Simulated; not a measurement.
# TaN: biaxial against axial strain, part 2 of 3

Aim: for TaN, map the energy over biaxial and axial strain.

DFT PBE, scalar-relativistic, plane waves, PAW. Earlier steps stand in the parts before.

### 12 p = -0.050, q = -0.025

input.yaml reads:

```yaml
crystal:
  lattice:
    - [0.0, 2.07005, 2.124525]
    - [2.07005, 0.0, 2.124525]
    - [2.07005, 2.07005, 0.0]
  atoms:
    - { symbol: Ta, position: [0.5, 0.5, 0.5] }
    - { symbol: "N", position: [0.0, 0.0, 0.0] }
basis:
  ecutwfc: 420
kpoints:
  mp_grid: { grid: [18, 18, 18] }
hamiltonian:
  xc: pbe
scf:
  occupations: { method: gaussian, width: 0.15 }
output:
  forces: true
  stress: true
  eigenvalues: true
```

Started as:

```
dft run input.yaml --threads 1 --pin off --max-ram 2560MiB --backend cpu --events-out ev --progress --plain --runs-dir out
```

Output (excerpt; [...] marks lines left out):

```text
[...]
SCF converged after 6 iterations
Free energy (F): -10317.173059 eV
[...]
E sigma→0 (E₀):  -10317.169263 eV
Entropy (-TS):   -0.007593 eV (-3.796 meV/atom)
Fermi energy:    25.581209 eV
[...]
--- Forces (eV/Å), atoms counted from 1 ---
  atom   1  Ta     0.00000000    -0.00000000    -0.00000000
  atom   2  N      0.00000000     0.00000000     0.00000000
[...]
--- Stress (GPa, compression-positive) ---
       91.432820       0.000000      -0.000000
        0.000000      91.432820      -0.000000
       -0.000000      -0.000000      60.675962
  P = ⅓ Tr σ = 81.1805 GPa (811.805 kbar)
--- Band table (eV; the first three rows and the last of 480) ---
  k-point 0: bands = ["-43.6724", "-9.8473", "-9.8473", "-9.8467", "5.4415", "21.1688", "21.3604", "21.3604", "22.7451", "23.1223", "23.1223", "25.3562", "25.9058", "28.6364", "34.7399", "52.5481", "52.5481"]
[...]
```

Run time: 7.4 s. Hardware: 1 thread of Arm Neoverse V2, shared host; peak memory 0.39 GiB.

### 13 Point p = -0.050, q = 0.025

input.yaml: that of step 12 with these lines changed.

```diff
@@ -2,4 +2,4 @@
   lattice:
-    - [0.0, 2.07005, 2.124525]
-    - [2.07005, 0.0, 2.124525]
+    - [0.0, 2.07005, 2.233475]
+    - [2.07005, 0.0, 2.233475]
     - [2.07005, 2.07005, 0.0]
```

Started as:

```
dft run input.yaml --threads 1 --pin off --max-ram 2560MiB --backend cpu --events-out ev --progress --plain --runs-dir out
```

Output (excerpt; [...] marks lines left out):

```text
Warning: RAYON_NUM_THREADS=1 ignored (pool sized by the plan → 1); use --threads N
[...]
Pseudopotentials: kind: paw
Pseudopotential: Ta, paw, valence charge 13, recommended cutoff 420 eV (normal), Ta.paw
Pseudopotential: N, paw, valence charge 5, recommended cutoff 420 eV (normal), N.paw
Functional definition: PBE
[...]
Crystal: 2 atoms, lattice volume = 19.141 Å³
[...]
  atom   1  Ta     0.00000000    -0.00000000    -0.00000000
  atom   2  N      0.00000000     0.00000000     0.00000000
[...]
--- Stress (GPa, compression-positive) ---
       77.120578       0.000000      -0.000000
        0.000000      77.120578      -0.000000
       -0.000000      -0.000000      16.477480
  P = ⅓ Tr σ = 56.9062 GPa (569.062 kbar)
--- Band table (eV; the first three rows and the last of 480) ---
  k-point 0: bands = ["-45.0023", "-11.2328", "-11.2153", "-11.2153", "4.5304", "19.8520", "20.2841", "20.2841", "21.1864", "22.2612", "22.2612", "23.1337", "24.9790"]
[...]
```

Wall time 5.3 s (1 thread of Arm Neoverse V2, shared host); peak memory 0.36 GiB.

### 14 p = -0.025, q = -0.050

input.yaml: that of step 13 with these lines changed.

```diff
@@ -2,5 +2,5 @@
   lattice:
-    - [0.0, 2.07005, 2.233475]
-    - [2.07005, 0.0, 2.233475]
-    - [2.07005, 2.07005, 0.0]
+    - [0.0, 2.124525, 2.07005]
+    - [2.124525, 0.0, 2.07005]
+    - [2.124525, 2.124525, 0.0]
   atoms:
```

Started as:

```
dft run input.yaml --threads 1 --pin off --max-ram 2560MiB --backend cpu --events-out ev --progress --plain --runs-dir out
```

Output (excerpt; [...] marks lines left out):

```text
Warning: RAYON_NUM_THREADS=1 ignored (pool sized by the plan → 1); use --threads N
[...]
Pseudopotentials: kind: paw
Pseudopotential: Ta, paw, valence charge 13, recommended cutoff 420 eV (normal), Ta.paw
Pseudopotential: N, paw, valence charge 5, recommended cutoff 420 eV (normal), N.paw
Functional definition: PBE
[...]
Crystal: 2 atoms, lattice volume = 18.687 Å³
[...]
  atom   2  N     -0.00000000    -0.00000000     0.00000000
[...]
--- Stress (GPa, compression-positive) ---
       55.244647       0.000000       0.000000
        0.000000      55.244647       0.000000
        0.000000       0.000000      84.456698
  P = ⅓ Tr σ = 64.9820 GPa (649.820 kbar)
--- Band table (eV; the first three rows and the last of 480) ---
  k-point 0: bands = ["-44.3839", "-10.5802", "-10.5754", "-10.5754", "4.9752", "20.6272", "20.6272", "20.8196", "22.2852", "22.2852", "22.6444", "24.7854", "25.0787", "27.7278", "34.0653", "50.9918", "51.9234"]
[...]
```

Run time: 7.4 s. Hardware: 1 thread of Arm Neoverse V2, shared host; peak memory 0.39 GiB.

### 15 At p = -0.025, q = 0.000

input.yaml: that of step 14 with these lines changed.

```diff
@@ -2,4 +2,4 @@
   lattice:
-    - [0.0, 2.124525, 2.07005]
-    - [2.124525, 0.0, 2.07005]
+    - [0.0, 2.124525, 2.179]
+    - [2.124525, 0.0, 2.179]
     - [2.124525, 2.124525, 0.0]
```

Started as:

```
dft run input.yaml --threads 1 --pin off --max-ram 2560MiB --backend cpu --events-out ev --progress --plain --runs-dir out
```

Output (excerpt; [...] marks lines left out):

```text
[...]
SCF converged after 6 iterations
Free energy (F): -10317.702876 eV
[...]
E sigma→0 (E₀):  -10317.698594 eV
Entropy (-TS):   -0.008564 eV (-4.282 meV/atom)
Fermi energy:    23.604007 eV
[...]
--- Forces (eV/Å), atoms counted from 1 ---
  atom   1  Ta     0.00000000     0.00000000     0.00000000
  atom   2  N     -0.00000000     0.00000000     0.00000000
[...]
--- Stress (GPa, compression-positive) ---
       44.505506       0.000000       0.000000
        0.000000      44.505506       0.000000
        0.000000      -0.000000      23.004796
  P = ⅓ Tr σ = 37.3386 GPa (373.386 kbar)
--- Band table (eV; the first three rows and the last of 480) ---
  k-point 0: bands = ["-45.7540", "-11.9817", "-11.9731", "-11.9731", "4.0951", "19.4376", "19.5820", "19.5820", "21.0429", "21.3798", "21.3798", "23.3811", "23.8846", "25.9080", "32.7684", "48.9414", "48.9414"]
[...]
```

It took 7.3 s on 1 thread of Arm Neoverse V2, shared host; peak memory 0.38 GiB.

### 16 Point p = -0.025, q = 0.050

input.yaml: that of step 15 with these lines changed.

```diff
@@ -2,4 +2,4 @@
   lattice:
-    - [0.0, 2.124525, 2.179]
-    - [2.124525, 0.0, 2.179]
+    - [0.0, 2.124525, 2.28795]
+    - [2.124525, 0.0, 2.28795]
     - [2.124525, 2.124525, 0.0]
```

Started as:

```
dft run input.yaml --threads 1 --pin off --max-ram 2560MiB --backend cpu --events-out ev --progress --plain --runs-dir out
```

Output (excerpt; [...] marks lines left out):

```text
[...]
SCF converged after 6 iterations
Free energy (F): -10317.741700 eV
[...]
E sigma→0 (E₀):  -10317.736775 eV
Entropy (-TS):   -0.009850 eV (-4.925 meV/atom)
Fermi energy:    22.360592 eV
[...]
--- Forces (eV/Å), atoms counted from 1 ---
  atom   1  Ta     0.00000000     0.00000000    -0.00000000
  atom   2  N     -0.00000000    -0.00000000    -0.00000000
[...]
--- Stress (GPa, compression-positive) ---
       33.347094       0.000000       0.000000
        0.000000      33.347094       0.000000
        0.000000       0.000000      -5.762005
  P = ⅓ Tr σ = 20.3107 GPa (203.107 kbar)
--- Band table (eV; the first three rows and the last of 480) ---
  k-point 0: bands = ["-46.9912", "-13.2632", "-13.2315", "-13.2315", "3.2792", "18.2691", "18.5820", "18.5820", "19.6107", "20.5749", "20.5749", "21.3090", "23.0157"]
[...]
```

Run time: 5.2 s. Hardware: 1 thread of Arm Neoverse V2, shared host; peak memory 0.36 GiB.

### 17 Point p = 0.000, q = -0.025

input.yaml: that of step 16 with these lines changed.

```diff
@@ -2,5 +2,5 @@
   lattice:
-    - [0.0, 2.124525, 2.28795]
-    - [2.124525, 0.0, 2.28795]
-    - [2.124525, 2.124525, 0.0]
+    - [0.0, 2.179, 2.124525]
+    - [2.179, 0.0, 2.124525]
+    - [2.179, 2.179, 0.0]
   atoms:
```

Started as:

```
dft run input.yaml --threads 1 --pin off --max-ram 2560MiB --backend cpu --events-out ev --progress --plain --runs-dir out
```

Output (excerpt; [...] marks lines left out):

```text
[...]
SCF converged after 6 iterations
Free energy (F): -10317.800853 eV
[...]
E sigma→0 (E₀):  -10317.796517 eV
Entropy (-TS):   -0.008672 eV (-4.336 meV/atom)
Fermi energy:    22.976986 eV
[...]
--- Forces (eV/Å), atoms counted from 1 ---
  atom   1  Ta     0.00000000     0.00000000    -0.00000000
  atom   2  N     -0.00000000     0.00000000     0.00000000
[...]
--- Stress (GPa, compression-positive) ---
       18.823455       0.000000       0.000000
        0.000000      18.823455       0.000000
        0.000000       0.000000      39.316584
  P = ⅓ Tr σ = 25.6545 GPa (256.545 kbar)
--- Band table (eV; the first three rows and the last of 480) ---
  k-point 0: bands = ["-46.4156", "-12.6506", "-12.6506", "-12.6447", "3.6805", "18.9347", "18.9347", "19.0788", "20.6136", "20.6136", "20.9341", "22.8690", "23.1008", "25.0890", "32.1458", "47.5320", "48.3483"]
[...]
```

It took 7.8 s on 1 thread of Arm Neoverse V2, shared host; peak memory 0.4 GiB.

### 18 Point p = 0.000, q = 0.025

input.yaml: that of step 17 with these lines changed.

```diff
@@ -2,4 +2,4 @@
   lattice:
-    - [0.0, 2.179, 2.124525]
-    - [2.179, 0.0, 2.124525]
+    - [0.0, 2.179, 2.233475]
+    - [2.179, 0.0, 2.233475]
     - [2.179, 2.179, 0.0]
@@ -20 +20,5 @@
   eigenvalues: true
+  write_density: true
+  write_potential: true
+  elf: true
+  volumetric_format: npy
```

Started as:

```
dft run input.yaml --threads 1 --pin off --max-ram 2560MiB --backend cpu --events-out ev --progress --plain --runs-dir out
```

Output:

```text
Warning: RAYON_NUM_THREADS=1 ignored (pool sized by the plan → 1); use --threads N
Engine: dft, aarch64-unknown-linux-gnu
Pseudopotentials: kind: paw
Pseudopotential: Ta, paw, valence charge 13, recommended cutoff 420 eV (normal), Ta.paw
Pseudopotential: N, paw, valence charge 5, recommended cutoff 420 eV (normal), N.paw
Functional definition: PBE
  parameter kappa = 0.804
  parameter beta = 0.06672455060314922
  exchange = pbe_x(kappa = kappa, mu = beta*pi^2/3)
  correlation = pbe_c(beta = beta)
Crystal: 2 atoms, lattice volume = 21.209 Å³
Basis set: ecut = 420 eV, 411 PW (Γ), exchange–correlation on 48×48×48 points (8 copies of the dense FFT grid, shifted against one another)
Bands: 13, of which v1, the nominal top of the filled ones, is band 9 counted from 1 (8 counted from 0)
Symmetry: 16 space group operations
Space group: I4/mmm (ITA 139), of the structure as read, at distance tolerance 2.8e-5 Å
k-points: 480 of 5832
Non-local potential: Ta, projectors of the file, l = 0: 3, l = 1: 2, l = 2: 2, l = 3: 1
Non-local potential: N, projectors of the file, l = 0: 2, l = 1: 2, l = 2: 1
PAW form: soft (Blöchl's): semilocal exchange-correlation on the pseudo side does not see the compensation charge
PAW one-centre angular grid: Ta, 590 points (default); XC on 64 Gauss nodes
PAW one-centre angular grid: N, 110 points (default); XC on 64 Gauss nodes
Initial density: superposition of atomic densities (neutral atoms: chi_scale 0, normalization atom), corrected by the library's trained network
Initial wavefunctions: pseudopotential atomic-orbital guess
Functional: x = pbe(κ = 0.804, μ = 0.2195149727645171), c = pbe(β = 0.06672455060314922)
SCF iter   1: F=—  HF=-10317.901975 eV  |F-HF|=—  |Δ(HF+E_count)|=         —  Δρ=2.25e-3  dr2=7.01e-4  ethr=1.77e-3  ⟨swp⟩=5.2  Hψ=72551  notcnv=0  defer=138
automatic band count: the SCF goes on with 17 bands, as 13 were too few: the levels above may hold too much charge
preconditioner: auto → none  [metal: Δε(μ)=0.005 eV  Ē_g=15.583 eV  σ=0.150 eV  W_gap=0.02  n_scr=8 (ndim 8)  ℏωp=25.5 eV  f_vac=0.000  D(μ)=0.85/eV (n_scr^D=8)  sad-step TF]
SCF iter   2: F=—  HF=-10317.901527 eV  |F-HF|=—  |Δ(HF+E_count)|=   4.47e-4  Δρ=1.34e-3  dr2=2.75e-4  ethr=3.89e-6  ⟨swp⟩=2.2  Hψ=13731  notcnv=0  defer=138
SCF iter   3: F=—  HF=-10317.901587 eV  |F-HF|=—  |Δ(HF+E_count)|=   5.97e-5  Δρ=2.94e-4  dr2=1.29e-5  ethr=1.53e-6  ⟨swp⟩=2.2  Hψ=9655  notcnv=0  defer=138
SCF iter   4: F=—  HF=-10317.901582 eV  |F-HF|=—  |Δ(HF+E_count)|=   5.01e-6  Δρ=1.35e-4  dr2=2.59e-6  ethr=7.19e-8  ⟨swp⟩=1.2  Hψ=7363  notcnv=0  defer=138
iter 5 did not close the SCF: its close was put off for the readings that it lacked (scf_convergence_deferred on its scf_iter line)
SCF iter   5: F=-10317.901582 eV  HF=-10317.901582 eV  |F-HF|=9.44e-9  |Δ(HF+E_count)|=   2.93e-7  Δρ=9.93e-6  dr2=1.54e-8  ethr=1.44e-8  ⟨swp⟩=1.8  Hψ=7877  notcnv=0  defer=138
SCF iter   6: F=-10317.901582 eV  HF=-10317.901582 eV  |F-HF|=9.91e-10  |Δ(HF+E_count)|=   3.05e-9  Δρ=4.97e-6  dr2=1.93e-9  ethr=8.54e-11  ⟨swp⟩=9.0  Hψ=45735  notcnv=0
SCF 1 converged in 6 iterations: F = -10317.901582 eV  dr2 = 1.93e-9
SCF converged after 6 iterations
Free energy (F): -10317.901582 eV
Harris-Foulkes:  -10317.901582 eV  (|F-HF|=9.91e-10)
Internal energy: -10317.892009 eV  (E = F + TS)
E sigma→0 (E₀):  -10317.896796 eV
Entropy (-TS):   -0.009573 eV (-4.786 meV/atom)
Fermi energy:    21.781249 eV
--- Per-component energies (eV) ---
  E_band       = -43.152512
  E_kinetic    = 501.686931
  E_local      = -582.034357  (includes V_loc(G=0)·N_el)
  E_nonlocal   = 60.083000
  E_hartree    = 196.430730
  E_xc         = -280.329725
  E_vxc        = -282.918601  (∫ρ·V_xc dr)
  E_paw        = -8524.427269  (= ΣΔE_a)
  E_vpaw       = -132.831033  (= ΣTr[D̂ρ^β])
  E_aug_tail   = 0.000224  (compensation charges beyond the density's cutoff)
  E_ewald      = -1689.301544
  E_smearing   = -0.009573  (= −TS)
  E_closure    = 0.000000  (closes the sum)
  Σ components = -10317.901582   (vs F -10317.901582, Δ=0.00e0)
--- Forces (eV/Å), atoms counted from 1 ---
  atom   1  Ta     0.00000000     0.00000000     0.00000000
  atom   2  N     -0.00000000    -0.00000000    -0.00000000
  max |Σ_I F_I| component: 2.37e-29 eV/Å
--- Stress (GPa, compression-positive) ---
       10.686267       0.000000       0.000000
        0.000000      10.686267       0.000000
        0.000000      -0.000000      -3.743961
  P = ⅓ Tr σ = 5.8762 GPa (58.762 kbar)
--- Band table (eV; the first three rows and the last of 480) ---
  k-point 0: bands = ["-47.6886", "-13.9482", "-13.9338", "-13.9338", "2.8956", "17.8612", "17.9637", "17.9637", "19.4670", "19.7683", "19.7683", "21.5548", "22.0241", "23.4264", "30.9478", "45.6461", "45.6461"]
  k-point 1: bands = ["-47.6868", "-13.9684", "-13.9448", "-13.9358", "2.9705", "17.4953", "17.6329", "17.6932", "19.6378", "19.8853", "19.9242", "21.8627", "22.3413", "23.6601", "31.1801", "44.4483", "45.1248"]
  k-point 2: bands = ["-47.6819", "-14.0474", "-13.9551", "-13.9416", "3.1888", "16.6261", "17.0163", "17.0925", "19.9800", "20.1713", "20.2001", "22.6359", "23.1399", "24.2760", "31.8358", "42.5145", "43.8390"]
  k-point 479: bands = ["-47.6168", "-14.6732", "-14.1993", "-14.1993", "4.1068", "14.9398", "16.3189", "17.1985", "17.1985", "23.9054", "25.3364", "25.3364", "26.2808", "28.5607", "30.6749", "37.7614", "37.7614"]
```

It took 10 s on 1 thread of Arm Neoverse V2, shared host; peak memory 0.4 GiB.

Axes a, b and c in the maps are those of this run's conventional cell (a, b, c = 3.082, 3.082, 4.467 Å).

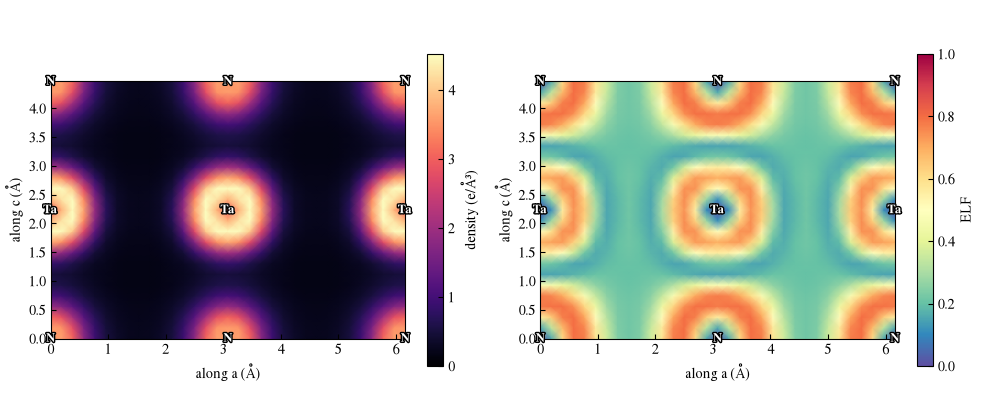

Density (left) and ELF (right) in a lattice plane of the grid's cell (edges 3.08 and 4.47 Å, at 0.000 of the third edge), which holds Ta and N. Only atoms in the plane are labelled. Both are smooth fields of the valence electrons: close to the nuclei they are not physical.

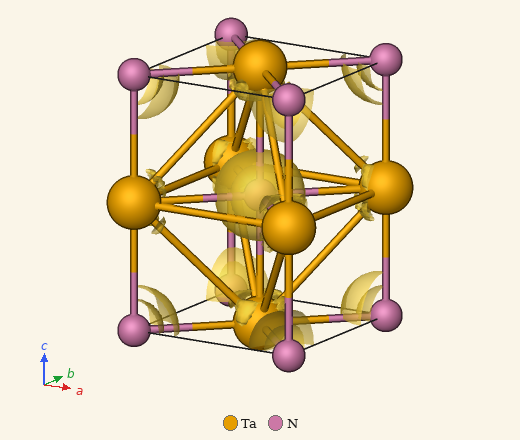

Surface of ELF = 0.75, drawn in one cell.

Maxima of ELF outside the ion cores: 0.81 in the shell around N, 0.6 Å from N.

### 19 p = 0.025, q = -0.050

input.yaml reads:

```yaml
crystal:
  lattice:
    - [0.0, 2.233475, 2.07005]
    - [2.233475, 0.0, 2.07005]
    - [2.233475, 2.233475, 0.0]
  atoms:
    - { symbol: Ta, position: [0.5, 0.5, 0.5] }
    - { symbol: "N", position: [0.0, 0.0, 0.0] }
basis:
  ecutwfc: 420
kpoints:
  mp_grid: { grid: [18, 18, 18] }
hamiltonian:
  xc: pbe
scf:
  occupations: { method: gaussian, width: 0.15 }
output:
  forces: true
  stress: true
  eigenvalues: true
```

Started as:

```
dft run input.yaml --threads 1 --pin off --max-ram 2560MiB --backend cpu --events-out ev --progress --plain --runs-dir out
```

Output (excerpt; [...] marks lines left out):

```text
Warning: RAYON_NUM_THREADS=1 ignored (pool sized by the plan → 1); use --threads N
[...]
Pseudopotentials: kind: paw
Pseudopotential: Ta, paw, valence charge 13, recommended cutoff 420 eV (normal), Ta.paw
Pseudopotential: N, paw, valence charge 5, recommended cutoff 420 eV (normal), N.paw
Functional definition: PBE
[...]
Crystal: 2 atoms, lattice volume = 20.653 Å³
[...]
  atom   2  N     -0.00000000    -0.00000000     0.00000000
[...]
--- Stress (GPa, compression-positive) ---
        1.271249       0.000000       0.000000
        0.000000       1.271249       0.000000
        0.000000       0.000000      59.779304
  P = ⅓ Tr σ = 20.7739 GPa (207.739 kbar)
--- Band table (eV; the first three rows and the last of 480) ---
  k-point 0: bands = ["-46.9836", "-13.2387", "-13.2378", "-13.2378", "3.2801", "18.3406", "18.3406", "18.7712", "19.9527", "19.9527", "20.8745", "21.9383", "21.9693", "25.3610", "31.6408", "45.5191", "47.8736"]
[...]
```

It took 9.9 s on 1 thread of Arm Neoverse V2, shared host; peak memory 0.39 GiB.

[end of part 2 of 3]
